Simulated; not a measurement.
**WNH2 (sextet): correlated methods under varied settings**

What do other methods and options give for WNH2 (sextet) at this geometry, and how long do they take?

The runs use an electronic-structure code, Gaussian basis; the settings change from run to run.

30 further runs of the same task are left out: 8 for a known fault of the program, 9 that didn't finish, 13 set aside as unsound or not needed. Runs told in other sessions of the task aren't counted.

## (1) What is computed

The geometry is a PBE0/def2-TZVP stationary point (not a proven minimum). No spin-orbit coupling is included. Elements past krypton take def2 core potentials.

4 atoms, charge 0, spin multiplicity 6.

Atoms are counted from 1 here; the program's logs count them from 0.

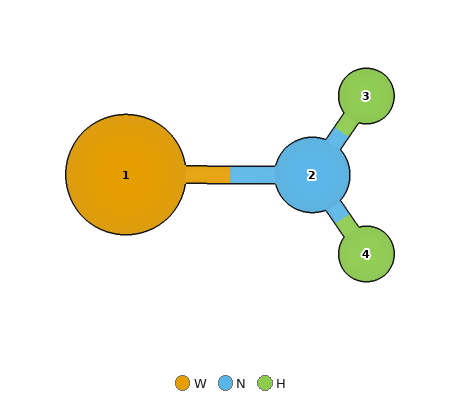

The structure; tungsten amber, nitrogen blue, hydrogen green; atoms are numbered from 1 in the order of the file.

## (2) MP2 on UHF/def2-SVP

in.yaml reads:

```yaml
crystal:
  periodic: [false, false, false]
  atoms:
    - {symbol: W, position_ang: [0.000000, 0.000000, 0.163075]}
    - {symbol: N, position_ang: [0.000000, 0.000000, -1.799428]}
    - {symbol: H, position_ang: [0.000000, 0.833754, -2.369029]}
    - {symbol: H, position_ang: [0.000000, -0.833754, -2.369029]}
basis:
  gaussian: {orbitals: def2-SVP, fitting: {mean_field: def2-universal-jkfit}}
magnetization: {spin_polarized: true, initial_magnetization: 5}
hamiltonian: {pseudopotentials: {relativity: scalar}}
correlation: {method: mp2, electrons: outside_noble_gas}
scf: {lower_state_search: off}
```

Run with:

```sh
$ dft run in.yaml --threads 1 --pin off --events-out ev --progress --plain --max-ram 2393MiB
```

The log of the run:

```text
Functional definition: HF
  name "HF"
  cite "Fock, Z. Phys. 61, 126 (1930) doi:10.1007/BF01340294"
  parent pbe
  exchange = exact_x
  correlation = 0
these checks for a lower state are left out or cut short: stability, starts, cluster_reference, orbital_swaps, neighbouring_geometries, increment
340 factors; integrals over basis functions are off by at most 1.7e-1 eV
mean field evaluation 1: about -3315.6563 eV, gradient 2.2e1 eV
mean field evaluation 2: about -3317.4527 eV, gradient 1.3e1 eV
mean field evaluation 4: about -3318.4308 eV, gradient 1.4e0 eV
mean field evaluation 8: about -3318.5048 eV, gradient 2.0e-3 eV
mean field -3318.50478670 eV, -121.9528015479 hartree, gradient 1.9e-6 eV, S^2 8.767004; 0 other end points of the search recorded, 0 dependent functions left out
5 core orbitals not correlated: weight in the atoms' cores, before any rotation towards them, 0.995 or more for the frozen orbitals, at most 0.003 for the correlated occupied ones
reference -3318.50478670 eV, -121.9528015479 hartree; 9, 4 occupied and 42, 47 virtual orbitals, 340 factors
second order -6.84331641 eV of doubles, -0.00000000 eV of singles
Total energy: -3325.34810311 eV, -122.2042887875 hartree
Relativity: scalar
Checks for a lower state left out: stability, starts, cluster_reference, orbital_swaps, neighbouring_geometries, increment
```

It took 0.21 s on 1 thread of AMD EPYC 7R43, shared host.

From the report: ⟨S²⟩ of the determinant 8.767 (pure sextet: 8.75).

## (3) MP2 on UHF/def2-SVP

in.yaml, as its differences from that of step 2:

```diff
@@ -8,6 +8,5 @@
 basis:
-  gaussian: {orbitals: def2-SVP, fitting: {mean_field: def2-universal-jkfit}}
+  gaussian: {orbitals: def2-SVP}
 magnetization: {spin_polarized: true, initial_magnetization: 5}
-hamiltonian: {pseudopotentials: {relativity: scalar}}
 correlation: {method: mp2, electrons: outside_noble_gas}
-scf: {lower_state_search: off}
+output: {forces: true}
```

The command is unchanged.

The log of the run, cut to the lines that bear on the results:

```text
Functional definition: HF
  name "HF"
  cite "Fock, Z. Phys. 61, 126 (1930) doi:10.1007/BF01340294"
  parent pbe
[...]
565 factors; integrals over basis functions are off by at most 1.1e-3 eV
[...]
mean field -3317.77130121 eV, -121.9258464531 hartree, gradient 7.5e-6 eV, S^2 8.766963; 9 other end points of the search recorded, 0 dependent functions left out
5 core orbitals not correlated: weight in the atoms' cores, before any rotation towards them, 0.995 or more for the frozen orbitals, at most 0.003 for the correlated occupied ones
reference -3317.77130121 eV, -121.9258464531 hartree; 9, 4 occupied and 42, 47 virtual orbitals, 565 factors
second order -6.84224815 eV of doubles, -0.00000000 eV of singles
[...]
Total energy: -3324.61354936 eV, -122.1772944348 hartree
Atom 0 at     0.000000     0.000000     0.163075 Å, force    -0.000000    -0.000000     0.390398 eV/Å
Atom 1 at     0.000000     0.000000    -1.799428 Å, force     0.000000     0.000000     0.110445 eV/Å
Atom 2 at     0.000000     0.833754    -2.369029 Å, force     0.000000     0.293234    -0.250421 eV/Å
Atom 3 at     0.000000    -0.833754    -2.369029 Å, force    -0.000000    -0.293234    -0.250421 eV/Å
Dipole moment:     0.000000     0.000000     0.030310 e Å
```

Wall time 1.7 s (1 thread of AMD EPYC 7R43, shared host).

From the report: ⟨S²⟩ of the determinant 8.767 (pure sextet: 8.75).

## (4) MP2 on UHF/def2-SVP

in.yaml, as its differences from that of step 3:

```diff
@@ -11,2 +11,3 @@
 correlation: {method: mp2, electrons: outside_noble_gas}
+scf: {lower_state_search: off}
 output: {forces: true}
```

Launched as before.

The log of the run, cut to the lines that bear on the results:

```text
Functional definition: HF
  name "HF"
  cite "Fock, Z. Phys. 61, 126 (1930) doi:10.1007/BF01340294"
  parent pbe
[...]
565 factors; integrals over basis functions are off by at most 1.1e-3 eV
[...]
mean field -3317.77130121 eV, -121.9258464531 hartree, gradient 7.5e-6 eV, S^2 8.766963; 0 other end points of the search recorded, 0 dependent functions left out
5 core orbitals not correlated: weight in the atoms' cores, before any rotation towards them, 0.995 or more for the frozen orbitals, at most 0.003 for the correlated occupied ones
reference -3317.77130121 eV, -121.9258464531 hartree; 9, 4 occupied and 42, 47 virtual orbitals, 565 factors
second order -6.84224815 eV of doubles, -0.00000000 eV of singles
[...]
Total energy: -3324.61354936 eV, -122.1772944348 hartree
Atom 0 at     0.000000     0.000000     0.163075 Å, force    -0.000000    -0.000000     0.390398 eV/Å
Atom 1 at     0.000000     0.000000    -1.799428 Å, force     0.000000     0.000000     0.110445 eV/Å
Atom 2 at     0.000000     0.833754    -2.369029 Å, force     0.000000     0.293234    -0.250421 eV/Å
Atom 3 at     0.000000    -0.833754    -2.369029 Å, force    -0.000000    -0.293234    -0.250421 eV/Å
Dipole moment:     0.000000     0.000000     0.030310 e Å
Checks for a lower state left out: starts, cluster_reference, orbital_swaps, neighbouring_geometries, increment
```

Wall time 0.96 s (1 thread of AMD EPYC 7R43, shared host).

From the report: ⟨S²⟩ of the determinant 8.767 (pure sextet: 8.75).

## (5) CCSD(T) on UHF/def2-SVP

in.yaml, as its differences from that of step 4:

```diff
@@ -10,4 +10,4 @@
 magnetization: {spin_polarized: true, initial_magnetization: 5}
-correlation: {method: mp2, electrons: outside_noble_gas}
-scf: {lower_state_search: off}
+correlation: {method: ccsd_t, electrons: outside_noble_gas}
+accuracy: high
 output: {forces: true}
```

The command is unchanged.

The log of the run, cut to the lines that bear on the results:

```text
Functional definition: HF
  name "HF"
  cite "Fock, Z. Phys. 61, 126 (1930) doi:10.1007/BF01340294"
  parent pbe
[...]
1224 factors; integrals over basis functions are off by at most 3.0e-9 eV
[...]
mean field -3317.77135906 eV, -121.9258485791 hartree, gradient 2.8e-8 eV, S^2 8.766963; 19 other end points of the search recorded, 0 dependent functions left out
determinant -3317.77135906 eV, -121.9258485791 hartree, with singles and doubles -3325.06910299 eV, -122.1940357220 hartree
determinant -3317.06754433 eV, -121.8999838650 hartree, with singles and doubles -3324.28396312 eV, -122.1651823640 hartree
determinant -3316.11534735 eV, -121.8649912715 hartree, with singles and doubles -3323.13488872 eV, -122.1229546586 hartree
determinant -3315.63554210 eV, -121.8473587538 hartree, with singles and doubles -3322.70714298 eV, -122.1072352927 hartree
[...]
5 core orbitals not correlated: weight in the atoms' cores, before any rotation towards them, 0.995 or more for the frozen orbitals, at most 0.003 for the correlated occupied ones
reference -3317.77135906 eV, -121.9258485791 hartree; 9, 4 occupied and 42, 47 virtual orbitals, 1224 factors
second order -6.84224357 eV of doubles, -0.00000000 eV of singles
cycle   1  -7.29841523 eV  change   -6.7e-4 eV  update   1.3e-3
[...]
cycle  21  -7.29853185 eV  change  -1.4e-10 eV  update  7.3e-10
perturbative correction -0.21356901 eV, -0.0078485163 hartree
[...]
Total energy: -3325.28345992 eV, -122.2019131938 hartree
Atom 0 at     0.000000     0.000000     0.163075 Å, force     0.000000    -0.000000     0.625341 eV/Å
Atom 1 at     0.000000     0.000000    -1.799428 Å, force     0.000000    -0.000000    -0.009651 eV/Å
Atom 2 at     0.000000     0.833754    -2.369029 Å, force    -0.000000     0.357560    -0.307845 eV/Å
Atom 3 at     0.000000    -0.833754    -2.369029 Å, force    -0.000000    -0.357560    -0.307845 eV/Å
Dipole moment:     0.000000     0.000000     0.012641 e Å
```

Run time: 42 s. Hardware: 1 thread of AMD EPYC 7R43, shared host; peak memory 0.44 GiB.

From the report: ⟨S²⟩ of the determinant 8.767 (pure sextet: 8.75); correlation -7.5121 eV; T1 0.024; largest double amplitude 0.04.

## (6) The runs in one table

```csv
level,correlated,functions,energy (eV),time
MP2 on UHF/def2-SVP (relativity set),outside noble gas,56,-3325.3481,0.21 s
MP2 on UHF/def2-SVP,outside noble gas,56,-3324.6135,1.7 s
MP2 on UHF/def2-SVP,outside noble gas,56,-3324.6135,0.96 s
CCSD(T) on UHF/def2-SVP,outside noble gas,56,-3325.2835,42 s
```

## (7) Outcome

```
quantity                                         value
    runs                                             4
quickest  MP2 on UHF/def2-SVP (relativity set), 0.21 s
 slowest                 CCSD(T) on UHF/def2-SVP, 42 s
```

Total energies in different bases, with other cores or another treatment of relativity can't be set against each other. CCSD(T) on UHF/def2-SVP took 200 times as long as MP2 on UHF/def2-SVP (relativity set); the jobs differ in more than the method.
